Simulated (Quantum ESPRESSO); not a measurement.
# Magnetic state of CaMn2As2 from several starts, part 2 of 3

Aim: find out which collinear order of CaMn2As2 costs least.

Quantum ESPRESSO 7.5; PBE; plane waves with GBRV 1.5 PBE potentials, no spin-orbit coupling.

So far, absolute magnetization (μB): step 2 (run 1 (ferro ++)) 5.94.

## (3) Run 2 (antiferro +−)

The input, pw.in:

```
&CONTROL
  calculation = 'scf'
  prefix = 'pwscf'
  outdir = './tmp'
  pseudo_dir = './pseudo'
  disk_io = 'nowf'
  tprnfor = .true.
  tstress = .true.
/
&SYSTEM
  ibrav = 0
  celldm(1) = 8
  nat = 5
  ntyp = 4
  ecutwfc = 40
  ecutrho = 280
  nbnd = 34
  occupations = 'smearing'
  smearing = 'fd'
  degauss = 0.00734986
  nspin = 2
  starting_magnetization(1) = 0
  starting_magnetization(2) = 0.2333
  starting_magnetization(3) = -0.2333
  starting_magnetization(4) = 0
/
&ELECTRONS
  conv_thr = 1d-08
  electron_maxstep = 150
  mixing_beta = 0.3
/
ATOMIC_SPECIES
Ca     40.0780 ca_pbe_v1.uspp.F.UPF
Mn1    54.9380 mn_pbe_v1.5.uspp.F.UPF
Mn2    54.9380 mn_pbe_v1.5.uspp.F.UPF
As     74.9216 as_pbe_v1.uspp.F.UPF
CELL_PARAMETERS alat
   0.9449428353769    0.0000000000000    0.0000000000000
  -0.4724714177002    0.8183445005569    0.0000000000000
   0.0000000000000    0.0000000000000    1.6524556556542
ATOMIC_POSITIONS crystal
Ca      0.0000000000    0.0000000000    0.0000000000
Mn1     0.3333333300    0.6666666700    0.6158690000
Mn2     0.6666666700    0.3333333300    0.3841310000
As      0.6666666700    0.3333333300    0.7290990000
As      0.3333333300    0.6666666700    0.2709010000
K_POINTS automatic
10 10 6 0 0 0
```

On the command line:

```bash
OMP_NUM_THREADS=1 mpirun -n 8 pw.x -nk 8 -in pw.in > pw.out
```

What it wrote:

```text
[banner, memory and clock lines left out]
Program PWSCF v.7.5 starts

     Message from routine setup:
     using ibrav=0 with symmetry is DISCOURAGED, use correct ibrav instead

     bravais-lattice index     =            0
     lattice parameter (alat)  =       8.0000  a.u.
     unit-cell volume          =     654.2466 (a.u.)^3
     number of atoms/cell      =            5
     number of atomic types    =            4
     number of electrons       =        50.00
     number of Kohn-Sham states=           34
     kinetic-energy cutoff     =      40.0000  Ry
     charge density cutoff     =     280.0000  Ry
     scf convergence threshold =      1.0E-08
     mixing beta               =       0.3000
     number of iterations used =            8  plain     mixing
     Exchange-correlation= SLA  PW   PBE  PBE
                           (   1   4   3   4   0   0   0)

     celldm(1)=   8.000000  celldm(2)=   0.000000  celldm(3)=   0.000000
     celldm(4)=   0.000000  celldm(5)=   0.000000  celldm(6)=   0.000000

     crystal axes: (cart. coord. in units of alat)
               a(1) = (   0.944943   0.000000   0.000000 )
               a(2) = (  -0.472471   0.818345   0.000000 )
               a(3) = (   0.000000   0.000000   1.652456 )

     reciprocal axes: (cart. coord. in units 2 pi/alat)
               b(1) = (  1.058265  0.610990 -0.000000 )
               b(2) = (  0.000000  1.221979  0.000000 )
               b(3) = (  0.000000 -0.000000  0.605160 )

     PseudoPot. # 1 for Ca read from file:
     ca_pbe_v1.uspp.F.UPF
     Pseudo is Ultrasoft + core correction, Zval = 10.0

     PseudoPot. # 2 for Mn read from file:
     mn_pbe_v1.5.uspp.F.UPF
     Pseudo is Ultrasoft + core correction, Zval = 15.0

     PseudoPot. # 3 for Mn read from file:
     mn_pbe_v1.5.uspp.F.UPF
     Pseudo is Ultrasoft + core correction, Zval = 15.0

     PseudoPot. # 4 for As read from file:
     as_pbe_v1.uspp.F.UPF
     Pseudo is Ultrasoft + core correction, Zval =  5.0

     atomic species   valence    mass     pseudopotential
     Ca               10.00    40.07800     Ca( 1.00)
     Mn1              15.00    54.93800     Mn( 1.00)
     Mn2              15.00    54.93800     Mn( 1.00)
     As                5.00    74.92160     As( 1.00)

     Starting magnetic structure
     atomic species   magnetization
     Ca              0.000
     Mn1             0.233
     Mn2            -0.233
     As              0.000

      6 Sym. Ops. (no inversion) found

   Cartesian axes

     site n.     atom                  positions (alat units)
         1        Ca     tau(   1) = (   0.0000000   0.0000000   0.0000000  )
         2        Mn1    tau(   2) = (  -0.0000000   0.5455630   1.0176962  )
         3        Mn2    tau(   3) = (   0.4724714   0.2727815   0.6347594  )
         4        As     tau(   4) = (   0.4724714   0.2727815   1.2048038  )
         5        As     tau(   5) = (  -0.0000000   0.5455630   0.4476519  )

     number of k points=    72  Fermi-Dirac smearing, width (Ry)=  0.0073
                       cart. coord. in units 2pi/alat
        k(    1) = (   0.0000000   0.0000000   0.0000000), wk =   0.0016667
        k(    2) = (   0.0000000   0.0000000   0.1008600), wk =   0.0033333
        k(    3) = (   0.0000000   0.0000000   0.2017200), wk =   0.0033333
        k(    4) = (   0.0000000   0.0000000  -0.3025800), wk =   0.0016667
        k(    5) = (   0.0000000   0.1221979   0.0000000), wk =   0.0100000
        [... 67 further k-points ...]

     Dense  grid:    51725 G-vectors     FFT dimensions: (  45,  45,  72)

     Smooth grid:    22385 G-vectors     FFT dimensions: (  32,  32,  54)

     Check: negative core charge=   -0.000021
     Generating pointlists ...
     new r_m :   0.2911 (alat units)  2.3289 (a.u.) for type    1
     new r_m :   0.2351 (alat units)  1.8811 (a.u.) for type    2
     new r_m :   0.2351 (alat units)  1.8811 (a.u.) for type    3
     new r_m :   0.2351 (alat units)  1.8811 (a.u.) for type    4

     Initial potential from superposition of free atoms

     starting charge      48.9939, renormalised to      50.0000
     Starting wfcs are   44 randomized atomic wfcs

     Self-consistent Calculation

     iteration #  1     ecut=    40.00 Ry     beta= 0.30
     Davidson diagonalization with overlap
     ethr =  1.00E-02,  avg # of iterations =  2.0

     total energy              =    -577.83490368 Ry
     estimated scf accuracy    <       1.16249003 Ry

     total magnetization       =    -0.00 Bohr mag/cell
     absolute magnetization    =     6.78 Bohr mag/cell

     iteration #  2     ecut=    40.00 Ry     beta= 0.30
     Davidson diagonalization with overlap
     ethr =  2.32E-03,  avg # of iterations =  2.1

     total energy              =    -577.95243648 Ry
     estimated scf accuracy    <       0.69900341 Ry

     total magnetization       =    -0.00 Bohr mag/cell
     absolute magnetization    =     6.46 Bohr mag/cell

     [... further iterations left out ...]

     iteration # 14     ecut=    40.00 Ry     beta= 0.30
     Davidson diagonalization with overlap
     ethr =  4.60E-10,  avg # of iterations =  4.0

     total energy              =    -578.09041620 Ry
     estimated scf accuracy    <       0.00000005 Ry

     total magnetization       =    -0.00 Bohr mag/cell
     absolute magnetization    =     7.35 Bohr mag/cell

     iteration # 15     ecut=    40.00 Ry     beta= 0.30
     Davidson diagonalization with overlap
     ethr =  1.04E-10,  avg # of iterations =  2.9

     Magnetic moment per site  (integrated on atomic sphere of radius R)
     atom   1 (R=0.291)  charge=  8.3937  magn= -0.0000
     atom   2 (R=0.235)  charge= 13.0790  magn=  3.1827
     atom   3 (R=0.235)  charge= 13.0790  magn= -3.1827
     atom   4 (R=0.235)  charge=  2.7096  magn= -0.0159
     atom   5 (R=0.235)  charge=  2.7096  magn=  0.0159

     End of self-consistent calculation

     Number of k-points >= 100: set verbosity='high' to print the bands.

     the Fermi energy is    10.1110 ev

!    total energy              =    -578.09041623 Ry
     estimated scf accuracy    <          9.0E-09 Ry
     smearing contrib. (-TS)   =      -0.00607844 Ry
     internal energy E=F+TS    =    -578.08433779 Ry

     The total energy is F=E-TS. E is the sum of the following terms:
     one-electron contribution =    -352.44950680 Ry
     hartree contribution      =     193.08594685 Ry
     xc contribution           =    -128.64628815 Ry
     ewald contribution        =    -290.07448969 Ry

     total magnetization       =    -0.00 Bohr mag/cell
     absolute magnetization    =     7.35 Bohr mag/cell

     convergence has been achieved in  15 iterations

     Forces acting on atoms (cartesian axes, Ry/au):

     atom    1 type  1   force =     0.00000000    0.00000000    0.00000529
     atom    2 type  2   force =     0.00000000   -0.00000000   -0.00882732
     atom    3 type  3   force =     0.00000000    0.00000000    0.00881715
     atom    4 type  4   force =     0.00000000    0.00000000    0.01635167
     atom    5 type  4   force =     0.00000000    0.00000000   -0.01634681

     Total force =     0.026273     Total SCF correction =     0.000196

     Computing stress (Cartesian axis) and pressure

          total   stress  (Ry/bohr**3)                   (kbar)     P=       47.99
   0.00041506   0.00000000   0.00000000           61.06        0.00        0.00
   0.00000000   0.00041506   0.00000000            0.00       61.06        0.00
   0.00000000   0.00000000   0.00014859            0.00        0.00       21.86
```

Wall time 84 s (8 MPI ranks of Arm Neoverse N1, shared host); peak memory 1.1 GiB; 11 min of CPU time.

Spin moment in the atom's sphere by atom:

```
atom  spin moment in the atom's sphere (μB)
 Ca1                                   0.00
 Mn2                                   3.18
 Mn3                                  -3.18
 As4                                  -0.02
 As5                                   0.02
```

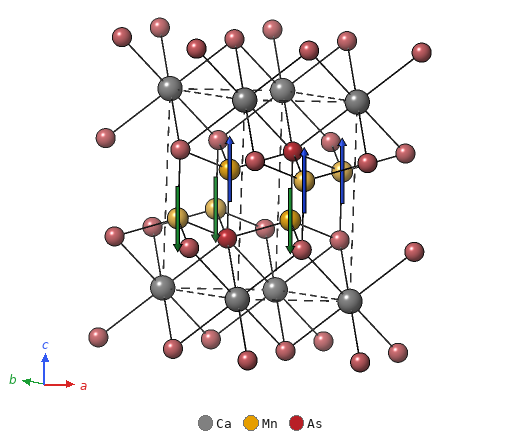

Spin moment in the atom's sphere as arrows, the longest 3.18 μB. Up and down stand for the sign. Arrows give size and sign along the axis of quantisation, drawn up and down the page. The two directions have two colours. Some periodic images of atoms are drawn too.

This step gave:

- smearing term TS: 0.08270 eV
- pressure: 4.799 GPa
- magnetization: 0 μB
- absolute magnetization: 7.352 μB
- final state: antiferromagnetic

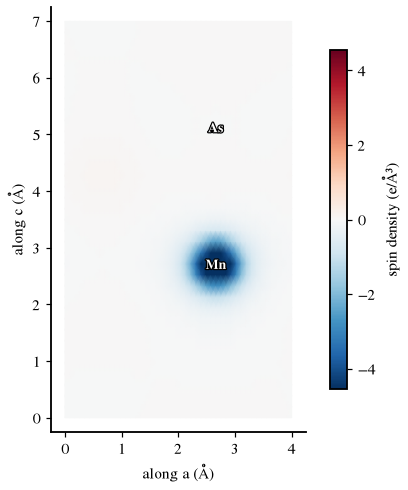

Spin density in the ac plane at fractional y = 0.333, with atoms of Mn and As within 0.2 Å of it.

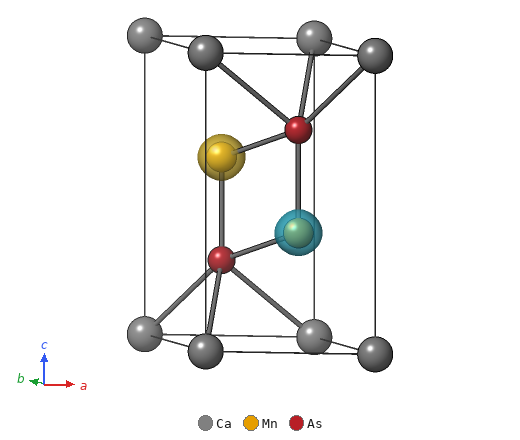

Surfaces of spin density = ±1.2 e/Å³, which hold about 50 % of the integral of its size. The two colours are the two signs. Bonds to atoms that aren't drawn are left out.

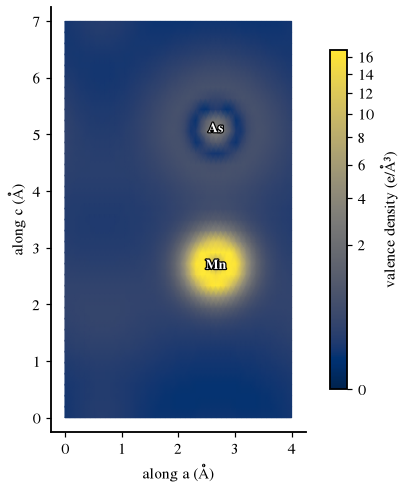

Valence density in the ac plane at fractional y = 0.333, with atoms of Mn and As within 0.2 Å of it. It is the smooth field of the valence electrons, not physical close to the nuclei. The colour scale is stretched toward low values.

## (4) Start 3: antiferro q=(0,1/2,0) +−−+

This order needs a doubled cell of 10 atoms. The wavevector q is in fractions of the reciprocal vectors of the crystal's primitive cell, as the cells of these inputs are built from it; moments change sign between cells as cos(2π q·R).

The input, pw.in:

```
&CONTROL
  calculation = 'scf'
  prefix = 'pwscf'
  outdir = './tmp'
  pseudo_dir = './pseudo'
  disk_io = 'nowf'
  tprnfor = .true.
  tstress = .true.
/
&SYSTEM
  ibrav = 0
  celldm(1) = 8
  nat = 10
  ntyp = 4
  ecutwfc = 40
  ecutrho = 280
  nbnd = 64
  occupations = 'smearing'
  smearing = 'fd'
  degauss = 0.00734986
  nspin = 2
  starting_magnetization(1) = 0
  starting_magnetization(2) = 0.2333
  starting_magnetization(3) = -0.2333
  starting_magnetization(4) = 0
/
&ELECTRONS
  conv_thr = 2d-08
  electron_maxstep = 150
  mixing_beta = 0.3
/
ATOMIC_SPECIES
Ca     40.0780 ca_pbe_v1.uspp.F.UPF
Mn1    54.9380 mn_pbe_v1.5.uspp.F.UPF
Mn2    54.9380 mn_pbe_v1.5.uspp.F.UPF
As     74.9216 as_pbe_v1.uspp.F.UPF
CELL_PARAMETERS alat
   0.9449428353769    0.0000000000000    0.0000000000000
  -0.9449428354005    1.6366890011138    0.0000000000000
   0.0000000000000    0.0000000000000    1.6524556556542
ATOMIC_POSITIONS crystal
Ca      0.0000000000    0.0000000000    0.0000000000
Ca      0.0000000000    0.5000000000    0.0000000000
Mn1     0.3333333300    0.3333333350    0.6158690000
Mn2     0.3333333300    0.8333333350    0.6158690000
Mn2     0.6666666700    0.1666666650    0.3841310000
Mn1     0.6666666700    0.6666666650    0.3841310000
As      0.6666666700    0.1666666650    0.7290990000
As      0.6666666700    0.6666666650    0.7290990000
As      0.3333333300    0.3333333350    0.2709010000
As      0.3333333300    0.8333333350    0.2709010000
K_POINTS automatic
10 5 6 0 0 0
```

What it wrote:

```text
     [... lines left out ...]
Program PWSCF v.7.5 starts
     [... lines left out ...]
     number of atoms/cell      =           10
     [... lines left out ...]
     number of electrons       =       100.00
     number of Kohn-Sham states=           64
     kinetic-energy cutoff     =      40.0000  Ry
     charge density cutoff     =     280.0000  Ry
     scf convergence threshold =      2.0E-08
     [... lines left out ...]
      4 Sym. Ops., with inversion, found
     [... lines left out ...]
     number of k points=    96  Fermi-Dirac smearing, width (Ry)=  0.0073
     [... lines left out ...]
     iteration # 16     ecut=    40.00 Ry     beta= 0.30
     [... lines left out ...]
     Magnetic moment per site  (integrated on atomic sphere of radius R)
     atom   1 (R=0.291)  charge=  8.3948  magn=  0.0015
     atom   2 (R=0.291)  charge=  8.3947  magn= -0.0015
     atom   3 (R=0.235)  charge= 13.0816  magn=  3.1990
     atom   4 (R=0.235)  charge= 13.0811  magn= -3.1989
     atom   5 (R=0.235)  charge= 13.0811  magn= -3.1989
     atom   6 (R=0.235)  charge= 13.0816  magn=  3.1990
     atom   7 (R=0.235)  charge=  2.7124  magn= -0.0063
     atom   8 (R=0.235)  charge=  2.7127  magn=  0.0063
     atom   9 (R=0.235)  charge=  2.7127  magn=  0.0063
     atom  10 (R=0.235)  charge=  2.7124  magn= -0.0063
     [... lines left out ...]
     the Fermi energy is     9.9371 ev
!    total energy              =   -1156.15805696 Ry
     estimated scf accuracy    <          7.0E-09 Ry
     smearing contrib. (-TS)   =      -0.01240048 Ry
     [... lines left out ...]
     total magnetization       =    -0.00 Bohr mag/cell
     absolute magnetization    =    14.60 Bohr mag/cell
     convergence has been achieved in  16 iterations
     [... lines left out ...]
     Total force =     0.064529     Total SCF correction =     0.000358
     [... lines left out ...]
          total   stress  (Ry/bohr**3)                   (kbar)     P=       54.40
     [... lines left out ...]
```

Run time: 10 min. Hardware: 8 MPI ranks; peak memory 2.5 GiB; 84 min of CPU time.

Spin moment in the atom's sphere by atom:

```
atom  spin moment in the atom's sphere (μB)
 Ca1                                   0.00
 Ca2                                   0.00
 Mn3                                   3.20
 Mn4                                  -3.20
 Mn5                                  -3.20
 Mn6                                   3.20
 As7                                  -0.01
 As8                                   0.01
 As9                                   0.01
As10                                  -0.01
```

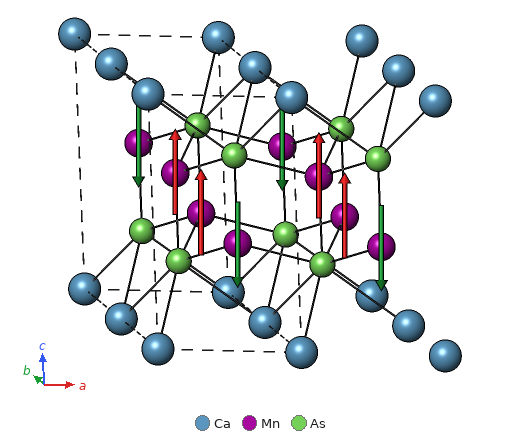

Spin moment in the atom's sphere as arrows, the longest 3.20 μB. Up and down stand for the sign. Arrows give size and sign along the axis of quantisation, drawn up and down the page. The two directions have two colours. Bonds to atoms that aren't drawn are left out. 2×1×1 cells are drawn. Some periodic images of atoms are drawn too.

This step gave:

| Item | Value |
| --- | --- |
| smearing term TS | 0.1687 eV |
| pressure | 5.44 GPa |
| magnetization | 0 μB |
| absolute magnetization | 14.60 μB |
| final state | antiferromagnetic |

## (5) Run 4, typed as antiferro q=(0,1/2,1/2) +−−+

The cell is doubled to 10 atoms to hold this order.

The input, pw.in:

```
&CONTROL
  calculation = 'scf'
  prefix = 'pwscf'
  outdir = './tmp'
  pseudo_dir = './pseudo'
  disk_io = 'nowf'
  tprnfor = .true.
  tstress = .true.
/
&SYSTEM
  ibrav = 0
  celldm(1) = 8
  nat = 10
  ntyp = 4
  ecutwfc = 40
  ecutrho = 280
  nbnd = 64
  occupations = 'smearing'
  smearing = 'fd'
  degauss = 0.00734986
  nspin = 2
  starting_magnetization(1) = 0
  starting_magnetization(2) = 0.2333
  starting_magnetization(3) = -0.2333
  starting_magnetization(4) = 0
/
&ELECTRONS
  conv_thr = 2d-08
  electron_maxstep = 150
  mixing_beta = 0.3
/
ATOMIC_SPECIES
Ca     40.0780 ca_pbe_v1.uspp.F.UPF
Mn1    54.9380 mn_pbe_v1.5.uspp.F.UPF
Mn2    54.9380 mn_pbe_v1.5.uspp.F.UPF
As     74.9216 as_pbe_v1.uspp.F.UPF
CELL_PARAMETERS alat
   0.9449428353769    0.0000000000000    0.0000000000000
  -0.9449428354005    1.6366890011138    0.0000000000000
  -0.4724714177002    0.8183445005569    1.6524556556542
ATOMIC_POSITIONS crystal
Ca      0.0000000000    0.0000000000    0.0000000000
Ca      0.0000000000    0.5000000000    0.0000000000
Mn1     0.3333333300    0.0253988350    0.6158690000
Mn2     0.3333333300    0.5253988350    0.6158690000
Mn2     0.6666666700    0.9746011650    0.3841310000
Mn1     0.6666666700    0.4746011650    0.3841310000
As      0.6666666700    0.8021171650    0.7290990000
As      0.6666666700    0.3021171650    0.7290990000
As      0.3333333300    0.1978828350    0.2709010000
As      0.3333333300    0.6978828350    0.2709010000
K_POINTS automatic
10 10 10 0 0 0
```

What it wrote:

```text
     [... lines left out ...]
Program PWSCF v.7.5 starts
     [... lines left out ...]
     number of atoms/cell      =           10
     [... lines left out ...]
     number of electrons       =       100.00
     number of Kohn-Sham states=           64
     kinetic-energy cutoff     =      40.0000  Ry
     charge density cutoff     =     280.0000  Ry
     scf convergence threshold =      2.0E-08
     [... lines left out ...]
      4 Sym. Ops., with inversion, found ( 2 have fractional translation)
     [... lines left out ...]
     number of k points=   282  Fermi-Dirac smearing, width (Ry)=  0.0073
     [... lines left out ...]
     iteration # 18     ecut=    40.00 Ry     beta= 0.30
     [... lines left out ...]
     Magnetic moment per site  (integrated on atomic sphere of radius R)
     atom   1 (R=0.291)  charge=  8.3946  magn= -0.0000
     atom   2 (R=0.291)  charge=  8.3946  magn= -0.0000
     atom   3 (R=0.235)  charge= 13.0811  magn=  3.2076
     atom   4 (R=0.235)  charge= 13.0811  magn= -3.2076
     atom   5 (R=0.235)  charge= 13.0811  magn= -3.2076
     atom   6 (R=0.235)  charge= 13.0811  magn=  3.2076
     atom   7 (R=0.235)  charge=  2.7129  magn= -0.0055
     atom   8 (R=0.235)  charge=  2.7129  magn=  0.0055
     atom   9 (R=0.235)  charge=  2.7129  magn=  0.0055
     atom  10 (R=0.235)  charge=  2.7129  magn= -0.0055
     [... lines left out ...]
     the Fermi energy is     9.9576 ev
!    total energy              =   -1156.16063841 Ry
     estimated scf accuracy    <          3.0E-09 Ry
     smearing contrib. (-TS)   =      -0.01105031 Ry
     [... lines left out ...]
     total magnetization       =     0.00 Bohr mag/cell
     absolute magnetization    =    14.64 Bohr mag/cell
     convergence has been achieved in  18 iterations
     [... lines left out ...]
     Total force =     0.064706     Total SCF correction =     0.000142
     [... lines left out ...]
          total   stress  (Ry/bohr**3)                   (kbar)     P=       54.68
     [... lines left out ...]
```

It took 34 min on 8 MPI ranks; peak memory 4.6 GiB; 4.5 h of CPU time.

Numbers from this step:

```
smearing term TS       : 0.1503 eV
pressure               : 5.468 GPa
magnetization          : 0 μB
absolute magnetization : 14.64 μB
final state            : antiferromagnetic
largest moment         : 3.208 μB
```

(Part 2 of 3 ends here.)

[Logs and program files are shortened in this print: banners, set-up blocks, solver, clock and traceback lines can be left out without a mark of their own.]

[Logs are printed without paths, hosts, clocks, repeated set-up lines and the standing remarks that a program may print on its own settings, such as how far it seeks lower states.]

[Hosts, paths, dates, database ids (printed as entryN), source tags and the programs' standing remarks are cut or masked in the printed files.]

[Where a cell is said to come from a database of computed structures, the database is the Materials Project.]
